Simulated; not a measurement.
# ZrO₂: filled and empty states in two spectra

ZrO₂ (space group Fm3̄m, No. 225), a = 5.070 Å. An LDA calculation by the program (a plane-wave cutoff of 420 eV and 10 × 10 × 10 k-points); the density of states was taken on 16 × 16 × 16 k-points. Each shell's density of states is weighted with its atomic cross section and broadened (Gaussian of 0.1 eV, Lorentzian of 0.2 eV). The inverse spectrum is the broadened density of empty states without matrix elements.

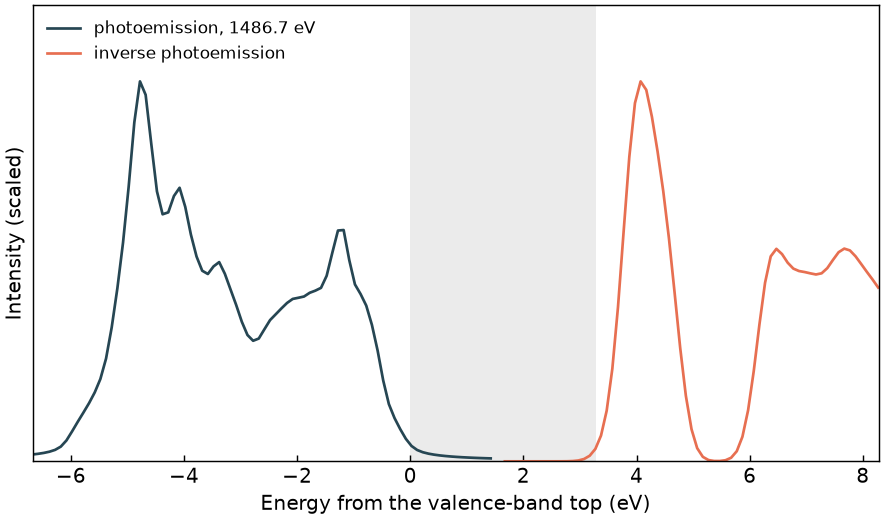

The levels leave a gap of 3.3 eV (shaded). Read at a tenth of each curve's maximum in the plot, the two spectra stand 3.7 eV apart: the photoemission edge lies 0.2 eV below the highest filled state and the inverse spectrum sets in 0.2 eV above the lowest empty state, since few states lie there. By the density of states the highest filled states are nearly all O 2p (93 %); the lowest empty ones are mostly Zr 4d (87 %) with O 2p (11 %). Weighted with their cross sections, the filled states in the plot are a mix of Zr 4d (56 %) and O 2p (34 %).

LDA as a rule gives too small a gap. Pure ZrO₂ takes this form only at high temperature.

The run (SCF, bands and DOS, LDA, ZrO2, 3 atoms, k-mesh 10×10×10, cutoff 420 eV, dense mesh 16×16×16) took 3.8 s on 2 threads of Arm Neoverse V1, shared host.
